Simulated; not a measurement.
# Geometry relaxation, with input and output: KTmH$_{4}$

- system: KTmH$_{4}$ (6 atoms in the cell)
- method: DFT PBE, scalar-relativistic, plane waves, PAW; 4f electrons in the core of a trivalent norm-conserving potential, no spin polarisation

The structure was made by a generator, so it may or may not be a known phase.

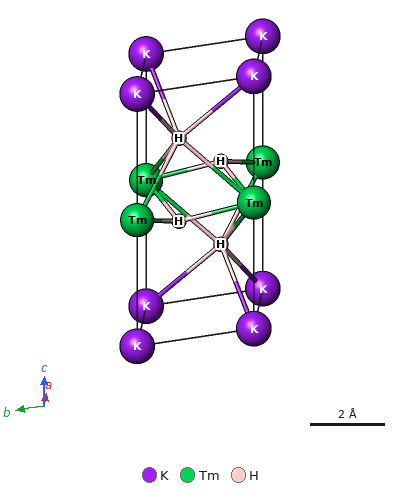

Fig. 1: The structure as given in the input (ball-and-stick view of the cell of the calculation, seen at an oblique angle). An atom can appear more than once, as a periodic image.

### Input file
```yaml
crystal:
  lattice:
    - [3.5272908565, 0.0, 0.0]
    - [-1.7636454283, 3.0547234883, 0.0]
    - [0.0, 0.0, 7.2059742362]
  atoms:
    - { symbol: K, position: [0.0, 0.0, 0.0] }
    - { symbol: Tm, position: [0.0, 0.0, 0.5] }
    - { symbol: H, position: [0.6666666667, 0.3333333333, 0.5806567117] }
    - { symbol: H, position: [0.6666666667, 0.3333333333, 0.2515785479] }
    - { symbol: H, position: [0.3333333333, 0.6666666667, 0.7484214521] }
    - { symbol: H, position: [0.3333333333, 0.6666666667, 0.4193432883] }
basis:
  ecutwfc: 690
kpoints:
  mp_grid: { grid: [6, 6, 4] }
hamiltonian:
  xc: pbe
  pseudopotentials:
    kind: paw
    paw: { Tm: "pseudopotentials/pbe/nc/lanthanide_3plus/Tm.nc.paw" }
scf:
  occupations: { method: gaussian, width: 0.1 }
  lower_state_search: "off"
output:
  forces: true
  stress: true
  eigenvalues: true
relax:
  adjacent_minimum: "off"
  f_tol: 0.04
  max_steps: 70
  cell: { stress_tol: 0.4 }
```

Command:
```bash
dft run input.yaml --threads 1 --pin off --max-ram 2560MiB --backend cpu --events-out ev --progress --plain --runs-dir out
```

### Log
```
Tm: read from a norm-conserving record beside PAW files; such a site has no one-centre terms, and under a hybrid no exact exchange with its core (scaled_semilocal), whatever hamiltonian.pseudopotentials.frozen_core_exchange says
Engine: dft, x86_64-unknown-linux-gnu
Pseudopotentials: kind: paw
Pseudopotential: K, paw, valence charge 9, recommended cutoff 420 eV (normal), K.paw
Pseudopotential: Tm, nc, valence charge 11, recommended cutoff 680.284656 eV (normal), [file]
Pseudopotential: H, paw, valence charge 1, recommended cutoff 420 eV (normal), H.paw
Functional definition: PBE
  parameter kappa = 0.804
  parameter beta = 0.06672455060314922
  exchange = pbe_x(kappa = kappa, mu = beta*pi^2/3)
  correlation = pbe_c(beta = beta)
Crystal: 6 atoms, lattice volume = 77.644 Å³
Basis set: ecut = 690 eV, 3217 PW (Γ), exchange–correlation on 64×64×128 points (8 copies of the dense FFT grid, shifted against one another)
Bands: 18, of which v1, the nominal top of the filled ones, is band 12 counted from 1 (11 counted from 0)
Symmetry: 12 space group operations
Space group: P-3m1 (ITA 164), of the structure as read, at distance tolerance 4.3e-5 Å
k-points: 24 of 144
Non-local potential: K, projectors of the file, l = 0: 3, l = 1: 2, l = 2: 2
Non-local potential: Tm, projectors of the file, l = 0: 2, l = 1: 2, l = 2: 2, l = 3: 1
Non-local potential: H, projectors of the file, l = 0: 2, l = 1: 1
PAW form: soft (Blöchl's): semilocal exchange-correlation on the pseudo side does not see the compensation charge
PAW one-centre angular grid: K, 110 points (default); XC on 64 Gauss nodes
PAW one-centre angular grid: H, 110 points (default); XC on 64 Gauss nodes
Initial density: superposition of atomic densities (chi_scale 0.1, normalization cell, long waves kept (reshape's long-wave potential 0.32 eV rms))
Initial wavefunctions: pseudopotential atomic-orbital guess
Functional: x = pbe(κ = 0.804, μ = 0.2195149727645171), c = pbe(β = 0.06672455060314922)
SCF iter   1: F=—  HF=-2851.874046 eV  |F-HF|=—  |Δ(HF+E_count)|=         —  Δρ=6.54e-2  dr2=3.69e0  ethr=3.10e-3  ⟨swp⟩=5.5  Hψ=2310  notcnv=0
preconditioner: auto → Resta (q_TF=auto, 2.243 Å⁻¹)  ε∞=2.6  [insulator: Δε(μ)=2.176 eV  Ē_g=12.305 eV  σ=0.100 eV  W_gap=1.00  n_scr=22 (ndim 8)  ℏωp=15.8 eV  f_vac=0.000  D(μ)=0.00/eV (n_scr^D=0)  ε∞_Penn≈2.6]
SCF iter   2: F=—  HF=-2850.778579 eV  |F-HF|=—  |Δ(HF+E_count)|=    1.10e0  Δρ=2.72e-2  dr2=7.35e-1  ethr=3.10e-3  ⟨swp⟩=2.4  Hψ=884  notcnv=0  defer=31
SCF iter   3: F=—  HF=-2850.560931 eV  |F-HF|=—  |Δ(HF+E_count)|=   2.18e-1  Δρ=4.68e-3  dr2=1.12e-2  ethr=3.06e-3  ⟨swp⟩=2.0  Hψ=637  notcnv=0  defer=32
SCF iter   4: F=—  HF=-2850.568849 eV  |F-HF|=—  |Δ(HF+E_count)|=   7.92e-3  Δρ=7.78e-4  dr2=6.10e-4  ethr=4.68e-5  ⟨swp⟩=2.3  Hψ=840  notcnv=0  defer=28
SCF iter   5: F=—  HF=-2850.569253 eV  |F-HF|=—  |Δ(HF+E_count)|=   4.05e-4  Δρ=1.07e-4  dr2=6.78e-6  ethr=2.54e-6  ⟨swp⟩=2.0  Hψ=539  notcnv=0  defer=28
SCF iter   6: F=—  HF=-2850.569275 eV  |F-HF|=—  |Δ(HF+E_count)|=   2.18e-5  Δρ=1.66e-5  dr2=2.06e-7  ethr=2.82e-8  ⟨swp⟩=2.0  Hψ=607  notcnv=0  defer=29
SCF iter   7: F=-2850.569276 eV  HF=-2850.569276 eV  |F-HF|=1.05e-8  |Δ(HF+E_count)|=   6.61e-7  Δρ=2.65e-6  dr2=7.15e-9  ethr=4.17e-10  ⟨swp⟩=10.2  Hψ=2453  notcnv=0
SCF 1 converged in 7 iterations: F = -2850.569276 eV  dr2 = 7.15e-9
  greatest PAW one-centre occupation: 0.988 electrons in one spin orbital (limit 2), on the K atom at site 0 (counted from 0), in its partial waves of l = 0
relax step   1: F+E_penalty+E_count = -2850.56927578 eV  Δ(F+E_penalty+E_count) = +0.000e0 eV  max|allowed force component| = 1.547e-3 eV/Å  Δτ_max = 0.0000 Å  P = -0.089 GPa  Ω = 77.644 Å³  (7 SCF iters, dr2 threshold 1.00e-7 eV, accepted)
Initial density: handed on by an earlier stage of this run
Initial wavefunctions: pseudopotential atomic-orbital guess (no wavefunctions were taken with the density)
iter 1 solved again at ethr=3.35e-7 eV; its pass at ethr=3.10e-3 eV (dr2=8.05e-5 eV) is discarded
SCF iter   1: F=—  HF=-2850.569276 eV  |F-HF|=—  |Δ(HF+E_count)|=         —  Δρ=2.77e-6  dr2=7.30e-9  ethr=3.35e-7  ⟨swp⟩=3.0  Hψ=3355  notcnv=0
eigensolver tolerance schedule: the retry pair's looser diagonalisation over-reported the residual by 11021.50 of it (diagonalisation noise at an unbounded share of the residual, at the tolerance the schedule requests for it); recorded, not acted on — ethr = c·dr2/N_el stays at c = 1.0e-1
preconditioner: auto → Resta (q_TF=auto, 2.243 Å⁻¹)  ε∞=3.9  [insulator: Δε(μ)=0.432 eV  Ē_g=6.988 eV  σ=0.100 eV  W_gap=1.00  n_scr=22 (ndim 8)  ℏωp=11.9 eV  f_vac=0.006  D(μ)=0.00/eV (n_scr^D=0)  ε∞_Penn≈3.9]
SCF iter   2: F=—  HF=-2850.569276 eV  |F-HF|=—  |Δ(HF+E_count)|=   1.91e-7  Δρ=1.77e-6  dr2=3.15e-9  ethr=1.60e-11  ⟨swp⟩=4.7  Hψ=2362  notcnv=0
SCF iter   3: F=-2850.569276 eV  HF=-2850.569276 eV  |F-HF|=2.28e-10  |Δ(HF+E_count)|=   5.86e-9  Δρ=7.35e-7  dr2=2.75e-10  ethr=1.31e-11  ⟨swp⟩=3.0  Hψ=1466  notcnv=0
SCF 2 converged in 3 iterations: F = -2850.569276 eV  dr2 = 2.75e-10
relax step   2: F+E_penalty+E_count = -2850.56927578 eV  Δ(F+E_penalty+E_count) = -2.377e-9 eV  max|allowed force component| = 1.568e-3 eV/Å  Δτ_max = 0.0000 Å  P = -0.089 GPa  Ω = 77.644 Å³  stress off target by 1.08e-1 GPa  SCF on the basis re-selected at this cell (its energy is not comparable with the rows above)  (3 SCF iters)
```

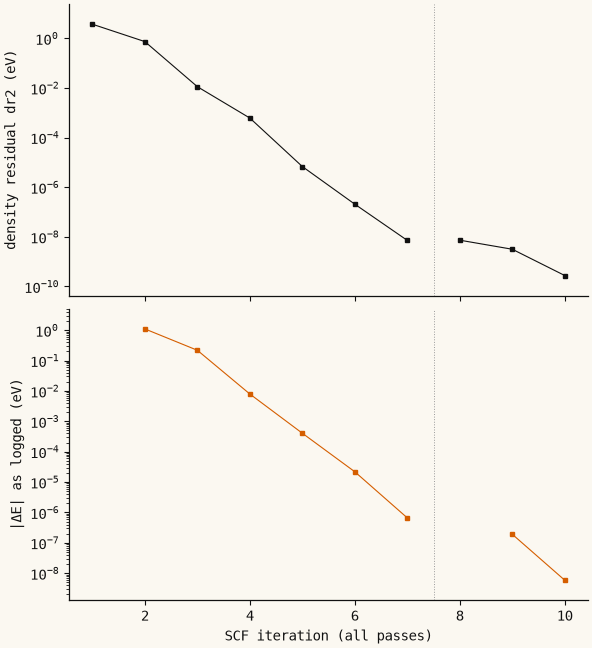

Fig. 2: Convergence of the self-consistent field: density residual dr2 and size of the energy change against the SCF iteration. The dotted lines part the SCF passes of the relaxation: geometry steps, rejected trials and re-solves on a re-selected basis. The passes take 7 and 3 iterations.

```
basis re-selected at this cell: Δ(F+E_penalty+E_count) = -2.377e-9 eV, ΔP = +0.000 GPa vs the last step (what re-selecting the basis moved, of the pressure what is left beyond the Pulay correction that the steps carried, after the strain that the cell walked since its last selection, with what the two solves' SCF thresholds leave and, on support functions, any second-order correction that the steps lacked; it is no measure of the basis error at this ecutwfc). This SCF's stress stands 1.08e-1 GPa from its target on what of the cell is left free (relax.cell.stress_tol is 4.00e-1 GPa) and its largest allowed force component is 1.57e-3 eV/Å (relax.f_tol is 4.00e-2 eV/Å): within both
SCF converged after 3 iterations
Free energy (F): -2850.569276 eV
Harris-Foulkes:  -2850.569276 eV  (|F-HF|=2.28e-10)
Internal energy: -2850.569263 eV  (E = F + TS)
E sigma→0 (E₀):  -2850.569270 eV
Entropy (-TS):   -0.000013 eV (-0.002 meV/atom)
Fermi energy:    7.137708 eV
--- Per-component energies (eV) ---
  E_band       = -282.801177
  E_kinetic    = 620.441286
  E_local      = -1310.467070  (includes V_loc(G=0)·N_el)
  E_nonlocal   = 0.539331
  E_hartree    = 430.979361
  E_xc         = -489.420176
  E_vxc        = -423.817667  (∫ρ·V_xc dr)
  E_paw        = -783.913109  (= ΣΔE_a)
  E_vpaw       = -31.455563  (= ΣTr[D̂ρ^β])
  E_aug_tail   = 0.000021  (compensation charges beyond the density's cutoff)
  E_ewald      = -1318.728907
  E_smearing   = -0.000013  (= −TS)
  E_closure    = -0.000000  (closes the sum)
  Σ components = -2850.569276   (vs F -2850.569276, Δ=0.00e0)
--- Forces (eV/Å), atoms counted from 1 ---
  atom   1  K      0.00000000    -0.00000000     0.00000000
  atom   2  Tm    -0.00000000    -0.00000000     0.00000000
  atom   3  H     -0.00000000     0.00000000     0.00093132
  atom   4  H     -0.00000000     0.00000000    -0.00156777
  atom   5  H      0.00000000    -0.00000000     0.00156777
  atom   6  H      0.00000000    -0.00000000    -0.00093132
  max |Σ_I F_I| component: 4.34e-19 eV/Å
--- Stress (GPa, compression-positive) ---
       -0.079499       0.000000      -0.000000
        0.000000      -0.079499       0.000000
       -0.000000      -0.000000      -0.107856
  P = ⅓ Tr σ = -0.0890 GPa (-0.890 kbar)
--- Band table (eV; the first three rows and the last of 24) ---
  k-point 0: bands = ["-46.0355", "-25.0884", "-19.0679", "-18.5341", "-18.5341", "-8.5912", "-8.2753", "-8.2753", "-1.3304", "2.5631", "3.4468", "6.9332", "8.2444", "8.6032", "8.6032", "10.9197", "10.9197", "11.6363"]
  k-point 1: bands = ["-46.0355", "-25.0884", "-19.0671", "-18.5340", "-18.5340", "-8.5979", "-8.2754", "-8.2754", "-1.2679", "2.1128", "4.0123", "6.7225", "8.4969", "8.6071", "8.6071", "10.9727", "10.9727", "11.2550"]
  k-point 2: bands = ["-46.0355", "-25.0885", "-19.0666", "-18.5341", "-18.5341", "-8.6045", "-8.2754", "-8.2754", "-1.2010", "1.8228", "4.4554", "6.4913", "8.6110", "8.6110", "8.7675", "10.8857", "11.0299", "11.0299"]
  k-point 23: bands = ["-46.0086", "-24.9827", "-18.9913", "-18.8528", "-18.8528", "-8.7609", "-8.7609", "-8.4282", "2.5303", "2.5303", "3.8376", "3.8376", "8.3915", "9.2977", "9.2977", "10.2385", "10.4291", "10.4291"]
--- Relaxed structure (1 steps of the walk, 1 accepted, 1 SCFs on fresh bases) ---
  F+E_penalty+E_count = -2850.56927578 eV   max|allowed force component| = 1.568e-3 eV/Å   (the final SCF, on the basis selected at the relaxed cell)
  cell:  # Å, volume = 77.6436 Å³
    - [3.527290856519878, 2.8867539287749336e-11, 0.0]
    - [-1.7636454282849388, 3.0547234882683516, 0.0]
    - [0.0, 0.0, 7.2059742362]
  atoms:
    - { symbol: K, position: [0.0, 0.0, 0.0] }
    - { symbol: Tm, position: [0.0, 0.0, 0.5000000000000001] }
    - { symbol: H, position: [0.6666666666666667, 0.33333333333333337, 0.5806567117] }
    - { symbol: H, position: [0.6666666666666667, 0.33333333333333337, 0.25157854790000006] }
    - { symbol: H, position: [0.33333333333333337, 0.6666666666666667, 0.7484214521000001] }
    - { symbol: H, position: [0.33333333333333337, 0.6666666666666667, 0.41934328830000006] }
```

### Trajectory as extended XYZ (Å, eV, eV/Å), 2 frames, from step=1 to step=2
```
6
Lattice="3.5273 0.0000 0.0000 -1.7636 3.0547 0.0000 0.0000 0.0000 7.2060" Properties=species:S:1:pos:R:3:forces:R:3 step=1 energy=-2850.56928 pressure_GPa=-0.09
K     0.0000    0.0000    0.0000    0.0000   0.0000   0.0000
Tm    0.0000    0.0000    3.6030    0.0000   0.0000   0.0000
H     1.7636    1.0182    4.1842    0.0000   0.0000   0.0009
H     1.7636    1.0182    1.8129    0.0000   0.0000  -0.0015
H     0.0000    2.0365    5.3931    0.0000   0.0000   0.0015
H     0.0000    2.0365    3.0218    0.0000   0.0000  -0.0009
6
Lattice="3.5273 0.0000 0.0000 -1.7636 3.0547 0.0000 0.0000 0.0000 7.2060" Properties=species:S:1:pos:R:3:forces:R:3 step=2 energy=-2850.56928 pressure_GPa=-0.09
K     0.0000    0.0000    0.0000    0.0000   0.0000   0.0000
Tm    0.0000    0.0000    3.6030    0.0000   0.0000   0.0000
H     1.7636    1.0182    4.1842    0.0000   0.0000   0.0009
H     1.7636    1.0182    1.8129    0.0000   0.0000  -0.0016
H     0.0000    2.0365    5.3931    0.0000   0.0000   0.0016
H     0.0000    2.0365    3.0218    0.0000   0.0000  -0.0009
```

### Results in brief

```csv
quantity,value
outcome,converged
space group (tolerance 0.01 Å),P-3m1 (164)
electrons treated,24
free energy,−2850.5693 eV
Fermi energy,7.138 eV
gap on the k-point mesh,0.43 eV
pressure,−0.09 GPa
final volume,77.64 Å³
largest force (length of the vector) at the end,0.002 eV/Å
final cell,"a = 3.527 Å, b = 3.527 Å, c = 7.206 Å, α = 90.00°, β = 90.00°, γ = 120.00°"
hardware,"1 thread of Intel Xeon @ 2.50GHz (Skylake/Cascade Lake), 189 GiB of memory available, shared host"
wall time,16 s
peak memory,0.4 GiB
```
